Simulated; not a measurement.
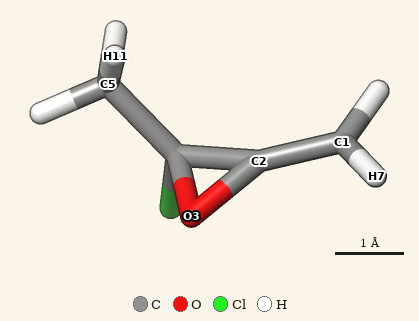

**Figure 1.** The structure as given in the input (stick view, seen at a tilt; atoms are numbered from 1 in the order of the input). Bond lengths as drawn: C–C 1.31 to 1.49 Å, C–Cl 1.76 Å, C–H 1.08 to 1.09 Å and C–O 1.36 to 1.45 Å.

**Molecular dynamics, with input and output: C$_{4}$H$_{5}$ClO**

C$_{4}$H$_{5}$ClO, computed with RKS revPBE-d3bj/def2-SVP.

The geometry comes from this level: PBE0-D4/def2-TZVP. Figures and captions count atoms from 1; the log counts them from 0 in places.

Input file:
```yaml
crystal:
  periodic: [false, false, false]
  atoms:
    - {symbol: C, position_ang: [-0.104028, -1.924684, 0.904416]}
    - {symbol: C, position_ang: [0.241613, -0.689546, 0.627111]}
    - {symbol: O, position_ang: [1.344346, 0.100684, 0.600339]}
    - {symbol: C, position_ang: [0.067541, 0.668509, 0.228000]}
    - {symbol: C, position_ang: [-0.071167, 1.127383, -1.185003]}
    - {symbol: Cl, position_ang: [-0.583598, 1.804170, 1.400302]}
    - {symbol: H, position_ang: [0.631524, -2.647599, 1.231387]}
    - {symbol: H, position_ang: [-1.139126, -2.221996, 0.817028]}
    - {symbol: H, position_ang: [-1.125396, 1.254735, -1.433188]}
    - {symbol: H, position_ang: [0.435315, 2.084940, -1.316926]}
    - {symbol: H, position_ang: [0.368576, 0.386304, -1.852864]}
basis:
  gaussian: {orbitals: def2-SVP}
hamiltonian: {xc: {name: revPBE}, dispersion: d3bj}
md: {timestep: 1 fs, n_steps: 20, ensemble: nve, temperature: 500, initial_velocities: maxwell_boltzmann, seed: 694}
```

Run on 4 threads of Arm Neoverse V1, 23 GiB of memory available, shared host.

Launched with:
```bash
dft run in.yaml --threads 4 --pin off --events-out ev --progress --plain --max-ram 10444MiB
```

The program's output:
```
Functional definition: revPBE
  name "revPBE"
  cite "Zhang & Yang, Phys. Rev. Lett. 80, 890 (1998) doi:10.1103/PhysRevLett.80.890"
  cite "Perdew, Burke & Ernzerhof, Phys. Rev. Lett. 77, 3865 (1996) doi:10.1103/PhysRevLett.77.3865"
  parameter kappa = 1.245
  parameter beta = 0.06672455060314922
  exchange = pbe_x(kappa = kappa, mu = beta*pi^2/3)
  correlation = pbe_c(beta = beta)
1260 factors; their error is unknown
mean field evaluation 1: about -18775.1625 eV, gradient 6.2e1 eV
mean field evaluation 2: about -18765.9959 eV, gradient 8.2e1 eV
mean field evaluation 4: about -18784.5712 eV, gradient 9.8e0 eV
mean field evaluation 8: about -18784.8049 eV, gradient 2.5e-1 eV
mean field evaluation 16: about -18784.7377 eV, gradient 6.1e-4 eV
mean field -18784.73769532 eV, -690.3263775504 hartree, gradient 4.0e-5 eV, S^2 0.000000; 0 other end points of the search recorded, 0 dependent functions left out
the calculation of the forces begins
reference -18784.73773519 eV, -690.3263790157 hartree; 27, 27 occupied and 86, 86 virtual orbitals, 1260 factors
md step     0: t =     0.00 fs  T =   500.0 K  F+E_penalty+E_count = -18785.36309545 eV  E_kin = 0.581670 eV  conserved = -18784.78142545 eV  (29 SCF iters)
these checks for a lower state are left out or cut short: starts, cluster_reference, orbital_swaps, neighbouring_geometries, increment
1260 factors; their error is unknown
mean field -18784.71430195 eV, -690.3255178600 hartree, gradient 2.7e-5 eV, S^2 0.000000; 0 other end points of the search recorded, 0 dependent functions left out
[... from here on the field's lines of each further geometry are left out, up to the last ...]
md step     1: t =     1.00 fs  T =   480.2 K  F+E_penalty+E_count = -18785.33907003 eV  E_kin = 0.558594 eV  conserved = -18784.78047567 eV  (31 SCF iters, 3 dispersion substeps)
md step     2: t =     2.00 fs  T =   379.5 K  F+E_penalty+E_count = -18785.21559961 eV  E_kin = 0.441434 eV  conserved = -18784.77416601 eV  (32 SCF iters, 3 dispersion substeps)
md step     3: t =     3.00 fs  T =   271.0 K  F+E_penalty+E_count = -18785.08433691 eV  E_kin = 0.315259 eV  conserved = -18784.76907776 eV  (33 SCF iters, 3 dispersion substeps)
md step     4: t =     4.00 fs  T =   219.7 K  F+E_penalty+E_count = -18785.02384789 eV  E_kin = 0.255612 eV  conserved = -18784.76823606 eV  (33 SCF iters, 3 dispersion substeps)
md step     5: t =     5.00 fs  T =   236.8 K  F+E_penalty+E_count = -18785.04742353 eV  E_kin = 0.275527 eV  conserved = -18784.77189663 eV  (33 SCF iters, 3 dispersion substeps)
md step     6: t =     6.00 fs  T =   276.0 K  F+E_penalty+E_count = -18785.09877001 eV  E_kin = 0.321106 eV  conserved = -18784.77766423 eV  (33 SCF iters, 3 dispersion substeps)
md step     7: t =     7.00 fs  T =   270.5 K  F+E_penalty+E_count = -18785.09429587 eV  E_kin = 0.314652 eV  conserved = -18784.77964364 eV  (33 SCF iters, 3 dispersion substeps)
md step     8: t =     8.00 fs  T =   207.3 K  F+E_penalty+E_count = -18785.01419820 eV  E_kin = 0.241151 eV  conserved = -18784.77304733 eV  (33 SCF iters, 3 dispersion substeps)
md step     9: t =     9.00 fs  T =   166.9 K  F+E_penalty+E_count = -18784.96006310 eV  E_kin = 0.194153 eV  conserved = -18784.76590974 eV  (33 SCF iters, 3 dispersion substeps)
md step    10: t =    10.00 fs  T =   222.9 K  F+E_penalty+E_count = -18785.03041953 eV  E_kin = 0.259278 eV  conserved = -18784.77114186 eV  (33 SCF iters, 3 dispersion substeps)
md step    11: t =    11.00 fs  T =   319.5 K  F+E_penalty+E_count = -18785.15205054 eV  E_kin = 0.371634 eV  conserved = -18784.78041618 eV  (33 SCF iters, 3 dispersion substeps)
md step    12: t =    12.00 fs  T =   350.8 K  F+E_penalty+E_count = -18785.18896705 eV  E_kin = 0.408104 eV  conserved = -18784.78086266 eV  (33 SCF iters, 3 dispersion substeps)
md step    13: t =    13.00 fs  T =   300.2 K  F+E_penalty+E_count = -18785.12424164 eV  E_kin = 0.349192 eV  conserved = -18784.77504992 eV  (32 SCF iters, 3 dispersion substeps)
md step    14: t =    14.00 fs  T =   231.9 K  F+E_penalty+E_count = -18785.03960599 eV  E_kin = 0.269746 eV  conserved = -18784.76986029 eV  (33 SCF iters, 3 dispersion substeps)
md step    15: t =    15.00 fs  T =   210.9 K  F+E_penalty+E_count = -18785.01406455 eV  E_kin = 0.245357 eV  conserved = -18784.76870792 eV  (33 SCF iters, 3 dispersion substeps)
md step    16: t =    16.00 fs  T =   252.3 K  F+E_penalty+E_count = -18785.06555748 eV  E_kin = 0.293516 eV  conserved = -18784.77204099 eV  (34 SCF iters, 3 dispersion substeps)
md step    17: t =    17.00 fs  T =   313.8 K  F+E_penalty+E_count = -18785.14279888 eV  E_kin = 0.365064 eV  conserved = -18784.77773460 eV  (33 SCF iters, 3 dispersion substeps)
md step    18: t =    18.00 fs  T =   328.3 K  F+E_penalty+E_count = -18785.16244967 eV  E_kin = 0.381979 eV  conserved = -18784.78047038 eV  (33 SCF iters, 3 dispersion substeps)
md step    19: t =    19.00 fs  T =   273.5 K  F+E_penalty+E_count = -18785.09307292 eV  E_kin = 0.318229 eV  conserved = -18784.77484416 eV  (32 SCF iters, 3 dispersion substeps)
the calculation of the forces begins
reference -18784.40747283 eV, -690.3142420979 hartree; 27, 27 occupied and 86, 86 virtual orbitals, 1260 factors
1260 factors; their error is unknown
mean field evaluation 192: about -18784.4752 eV, gradient 3.0e-1 eV
mean field -18784.40743234 eV, -690.3142406099 hartree, gradient 1.9e-5 eV, S^2 0.000000; 1 other end points of the search recorded, 0 dependent functions left out
the calculation of the forces begins
reference -18784.40747283 eV, -690.3142420979 hartree; 27, 27 occupied and 86, 86 virtual orbitals, 1260 factors
md step    20: t =    20.00 fs  T =   222.0 K  F+E_penalty+E_count = -18785.02472296 eV  E_kin = 0.258256 eV  conserved = -18784.76646706 eV  (33 SCF iters, 3 dispersion substeps)
```

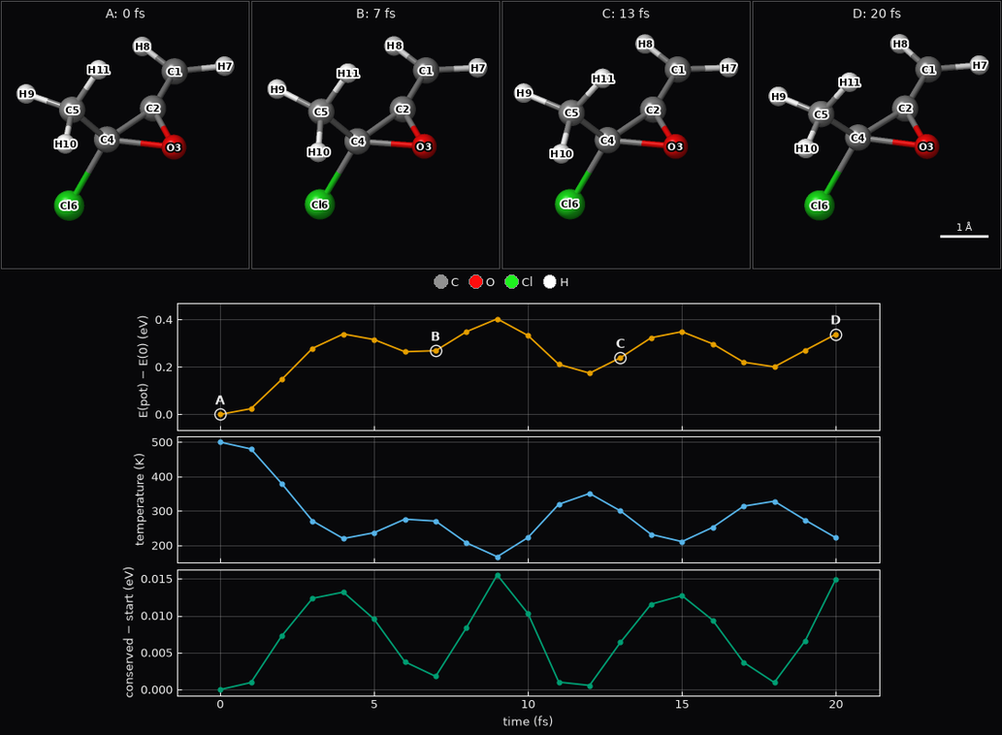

**Figure 2.** Frames of the molecular dynamics (ball-and-stick, seen at a tilt) above the curves, on which the letters mark them. The trajectory kept here has 21 frames over 20 fs. The temperature starts at 500 K, ranges from 167 to 500 K and averages 275 K over the second half. The potential energy ends 0.338 eV above its first value. The conserved quantity stays within 0.016 eV. After an unweighted best fit of the last frame on the first, the root-mean-square displacement is 0.13 Å, and H11 has moved furthest (0.26 Å).

```
Total energy: -18785.02476345 eV, -690.3369271096 hartree
Atom 0 at    -0.092434    -2.004559     0.919075 Å, force     0.661100     0.150879     0.224235 eV/Å
Atom 1 at     0.217050    -0.733352     0.687695 Å, force     0.824335     1.101160    -1.073874 eV/Å
Atom 2 at     1.371313     0.076941     0.592439 Å, force    -1.228064    -0.648783     0.141418 eV/Å
Atom 3 at     0.037265     0.628522     0.218535 Å, force     1.007918     0.571073     0.640132 eV/Å
Atom 4 at    -0.082929     1.226378    -1.150564 Å, force    -0.070991    -2.003733     0.799021 eV/Å
Atom 5 at    -0.578541     1.829744     1.363626 Å, force    -0.393666     0.282230     0.892174 eV/Å
Atom 6 at     0.705476    -2.686073     1.208333 Å, force     0.287593    -0.293862     0.158864 eV/Å
Atom 7 at    -1.096887    -2.381062     0.886320 Å, force    -0.899381    -0.147043    -0.113578 eV/Å
Atom 8 at    -1.114950     1.275767    -1.378699 Å, force    -1.780065    -0.430415    -0.860522 eV/Å
Atom 9 at     0.201264     2.224686    -1.226475 Å, force     1.147500     2.430877     0.470849 eV/Å
Atom 10 at     0.525580     0.671148    -1.822966 Å, force     0.443722    -1.012382    -1.278719 eV/Å
Dipole moment:    -0.205296    -0.098231    -0.330366 e Å
```

Trajectory as extended XYZ (Å, eV, eV/Å), 9 of the 21 frames kept, from step=0 to step=20:
```
11
Properties=species:S:1:pos:R:3:forces:R:3 step=0 time_fs=0.0 energy=-18785.36310 temperature=500.0
C    -0.1040   -1.9247    0.9044   -0.2339  -0.7714   0.1649
C     0.2416   -0.6895    0.6271   -0.0374   0.2495  -0.0770
O     1.3443    0.1007    0.6003    1.1510   0.1237   0.1119
C     0.0675    0.6685    0.2280   -0.2866   0.3181  -0.2350
C    -0.0712    1.1274   -1.1850   -0.0039  -0.0323  -0.0046
Cl   -0.5836    1.8042    1.4003   -0.3311   0.5169   0.4901
H     0.6315   -2.6476    1.2314    0.4155  -0.4299   0.1967
H    -1.1391   -2.2220    0.8170   -0.6050  -0.1980  -0.0508
H    -1.1254    1.2547   -1.4332   -0.5368   0.0775  -0.1454
H     0.4353    2.0849   -1.3169    0.2546   0.4969  -0.0842
H     0.3686    0.3863   -1.8529    0.2137  -0.3510  -0.3665
11
Properties=species:S:1:pos:R:3:forces:R:3 step=2 time_fs=2.0 energy=-18785.21560 temperature=379.5
C    -0.0948   -1.9253    0.9008   -1.5851  -1.6237   0.2778
C     0.2341   -0.6906    0.6372    0.1345   0.8726  -0.2974
O     1.3390    0.0980    0.5960    1.2968   0.1632   0.2189
C     0.0699    0.6781    0.2422   -0.5486  -0.4964  -0.5971
C    -0.0790    1.1342   -1.1686    0.1807   0.7589  -1.4958
Cl   -0.5795    1.8001    1.3888   -0.4846   0.8811   0.9285
H     0.6341   -2.6468    1.2526    0.3859  -0.3716   0.1095
H    -1.1653   -2.2384    0.8189    0.6074   0.1596   0.0508
H    -1.1752    1.2240   -1.4915    1.0680   0.2069   0.5302
H     0.4819    2.1521   -1.2225   -0.9035  -1.2422  -0.3552
H     0.3807    0.3764   -1.8829   -0.1515   0.6917   0.6298
11
Properties=species:S:1:pos:R:3:forces:R:3 step=5 time_fs=5.0 energy=-18785.04742 temperature=236.8
C    -0.0898   -1.9363    0.8974   -0.8961  -1.8102   0.6333
C     0.2237   -0.6872    0.6506    0.2534   0.5472  -0.3300
O     1.3368    0.0947    0.5906    1.2531   0.1706   0.3420
C     0.0701    0.6888    0.2594   -0.6896  -1.3571  -1.2180
C    -0.0895    1.1487   -1.1530    0.4925   0.5778  -1.4768
Cl   -0.5744    1.7959    1.3737   -0.7298   1.4150   1.5704
H     0.6584   -2.6648    1.2879   -0.2773   0.3062  -0.3210
H    -1.1604   -2.2517    0.8255    0.6073   0.1277   0.0639
H    -1.1730    1.1951   -1.5378    1.0829   0.4643   0.8502
H     0.4857    2.1648   -1.1113   -1.0825  -1.1802  -0.8742
H     0.3890    0.4116   -1.8814   -0.0139   0.7387   0.7603
11
Properties=species:S:1:pos:R:3:forces:R:3 step=8 time_fs=8.0 energy=-18785.01420 temperature=207.3
C    -0.0906   -1.9589    0.8982    0.8445   0.2833   0.4496
C     0.2150   -0.6804    0.6618    0.2774  -0.9032  -0.1440
O     1.3413    0.0923    0.5870    0.8938   0.1011   0.3959
C     0.0654    0.6902    0.2679   -0.5835  -1.5449  -1.6350
C    -0.0965    1.1667   -1.1467    0.6737  -1.0801   0.6408
Cl   -0.5711    1.7952    1.3624   -0.8999   1.7514   1.9990
H     0.6648   -2.6628    1.2989   -0.1237   0.1434  -0.2877
H    -1.1160   -2.2578    0.8369   -1.0105  -0.3871  -0.0242
H    -1.0962    1.2049   -1.5190   -1.4561   0.5036   0.0320
H     0.4086    2.0962   -1.0714    0.5047   1.7884  -0.8158
H     0.4019    0.4998   -1.8254    0.8798  -0.6559  -0.6106
11
Properties=species:S:1:pos:R:3:forces:R:3 step=10 time_fs=10.0 energy=-18785.03042 temperature=222.9
C    -0.0889   -1.9740    0.9007    0.1747   1.4131   0.0499
C     0.2104   -0.6788    0.6685    0.3763  -1.6345  -0.0942
O     1.3471    0.0910    0.5858    0.4894   0.0009   0.3974
C     0.0599    0.6849    0.2672   -0.3388  -1.2239  -1.5843
C    -0.0986    1.1753   -1.1413    0.6997  -1.3340   0.6956
Cl   -0.5700    1.7970    1.3575   -0.9316   1.7675   2.0898
H     0.6619   -2.6532    1.2921    0.3778  -0.3509  -0.0154
H    -1.1224   -2.2765    0.8439   -0.6791  -0.2936  -0.0046
H    -1.0954    1.2351   -1.4986   -1.6559   0.2527  -0.1900
H     0.3691    2.1133   -1.0848    0.7645   2.1547  -0.5498
H     0.4457    0.5375   -1.8072    0.7231  -0.7521  -0.7943
11
Properties=species:S:1:pos:R:3:forces:R:3 step=12 time_fs=12.0 energy=-18785.18897 temperature=350.8
C    -0.0866   -1.9849    0.9033   -0.9885   1.4078  -0.0927
C     0.2070   -0.6824    0.6749    0.5627  -1.7844  -0.1708
O     1.3541    0.0897    0.5856    0.0014  -0.1463   0.3775
C     0.0533    0.6758    0.2615    0.0019  -0.7259  -1.1974
C    -0.0983    1.1802   -1.1340    0.6763   0.3826  -0.9412
Cl   -0.5700    1.8007    1.3549   -0.8951   1.6051   2.0196
H     0.6723   -2.6559    1.2841    0.4313  -0.4378   0.0473
H    -1.1526   -2.3058    0.8509    0.5204   0.0788   0.0474
H    -1.1523    1.2745   -1.4838    0.2389  -0.1794   0.1977
H     0.3554    2.2051   -1.1192   -0.2063  -0.2778  -0.2633
H     0.5147    0.5489   -1.8168   -0.3429   0.0772  -0.0243
11
Properties=species:S:1:pos:R:3:forces:R:3 step=15 time_fs=15.0 energy=-18785.01406 temperature=210.9
C    -0.0887   -1.9936    0.9072   -0.4048   0.2210   0.3343
C     0.2054   -0.6978    0.6833    0.8706  -0.9414  -0.4992
O     1.3642    0.0870    0.5868   -0.7194  -0.4104   0.3093
C     0.0438    0.6581    0.2463    0.5003  -0.0968  -0.3024
C    -0.0942    1.1907   -1.1299    0.3211   1.5944  -2.2530
Cl   -0.5718    1.8095    1.3549   -0.7419   1.1475   1.6775
H     0.7098   -2.6837    1.2717   -0.4123   0.2785  -0.2764
H    -1.1573   -2.3424    0.8646    0.8103   0.2429   0.0227
H    -1.2082    1.3169   -1.4467    1.5475  -0.6167   0.2348
H     0.3174    2.3080   -1.1846   -0.5529  -1.9662   0.3104
H     0.5852    0.5762   -1.8280   -1.2186   0.5471   0.4420
11
Properties=species:S:1:pos:R:3:forces:R:3 step=18 time_fs=18.0 energy=-18785.16245 temperature=328.3
C    -0.0932   -2.0002    0.9132    1.1607  -0.0082   0.4586
C     0.2101   -0.7197    0.6880    0.9636   0.4180  -0.9017
O     1.3705    0.0820    0.5898   -1.1785  -0.6153   0.2131
C     0.0379    0.6397    0.2289    0.8765   0.3364   0.3919
C    -0.0877    1.2114   -1.1403    0.0874   0.1124  -0.5794
Cl   -0.5754    1.8211    1.3591   -0.5371   0.6181   1.2136
H     0.7184   -2.6931    1.2389   -0.3804   0.2719  -0.1648
H    -1.1060   -2.3625    0.8796   -0.7716  -0.1804  -0.0840
H    -1.1513    1.3092   -1.3945   -0.2968  -0.5840  -0.4963
H     0.2398    2.2642   -1.2252    0.4027   0.0437   0.5699
H     0.5626    0.6410   -1.8116   -0.3263  -0.4127  -0.6210
11
Properties=species:S:1:pos:R:3:forces:R:3 step=20 time_fs=20.0 energy=-18785.02472 temperature=222.0
C    -0.0924   -2.0046    0.9191    0.6611   0.1509   0.2242
C     0.2170   -0.7334    0.6877    0.8243   1.1012  -1.0739
O     1.3713    0.0769    0.5924   -1.2281  -0.6488   0.1414
C     0.0373    0.6285    0.2185    1.0079   0.5711   0.6401
C    -0.0829    1.2264   -1.1506   -0.0710  -2.0037   0.7990
Cl   -0.5785    1.8297    1.3636   -0.3937   0.2822   0.8922
H     0.7055   -2.6861    1.2083    0.2876  -0.2939   0.1589
H    -1.0969   -2.3811    0.8863   -0.8994  -0.1470  -0.1136
H    -1.1150    1.2758   -1.3787   -1.7801  -0.4304  -0.8605
H     0.2013    2.2247   -1.2265    1.1475   2.4309   0.4708
H     0.5256    0.6711   -1.8230    0.4437  -1.0124  -1.2787
```

Results in brief:

```csv
quantity,value
outcome,finished
mean temperature over the second half,275 K
trajectory,"20 steps, 20 fs"
ensemble,nve
temperature in the input,500 K
time step,1 fs
potential energy (last step),−18785.0248 eV
mean-field energy (last step),−18784.4075 eV
dispersion energy (last step),−0.6173 eV
SCF solution under orbital rotations (last step),stable
largest force (length of the vector) (last step),2.729 eV/Å
dipole moment (last step),1.93 D
wall time,25 s (CPU time 94 s)
peak memory,0.57 GiB
```

Notes:

So short a trajectory is not equilibrated.
